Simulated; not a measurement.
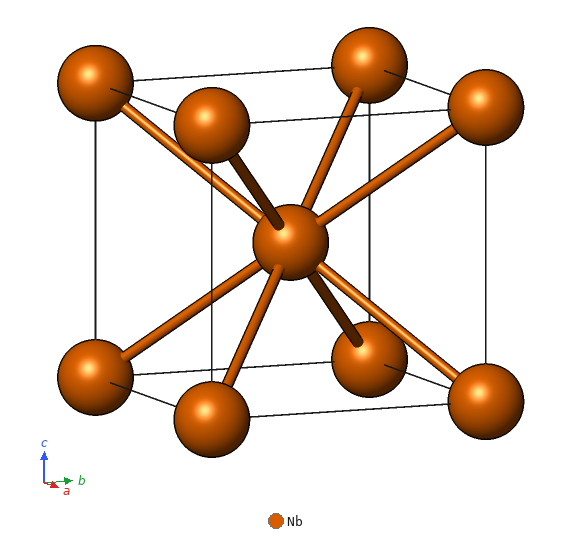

This ball-and-stick model is shown slightly off an axis. Atoms at the boundary of the conventional unit cell (the box) are drawn once for each face, edge or corner they touch.

Connected in the drawing: Nb–Nb up to 3.17 Å (cut-off distances).

How many atoms make up the cell?

Answer. 2 (niobium), counting shared atoms by their share.

What lattice type does the structure have?

Answer. Body-centred cubic.

What is the Hermann-Mauguin symbol of the space group?

Answer. Im-3m (No. 229), with Nb on 2a.

How many neighbours does Nb have, and of what kind?

Answer. Each Nb has eight Nb in a cubic arrangement. Not all metal-metal contacts are counted.

Does the bonding give isolated units, chains, sheets or a framework?

Answer. The bonds build a three-dimensional framework.

Provenance: a structure as deposited in the Crystallography Open Database. Earlier steps of the study may have refined or changed the cell and positions. It was run through an electronic-structure code as a DFT input.
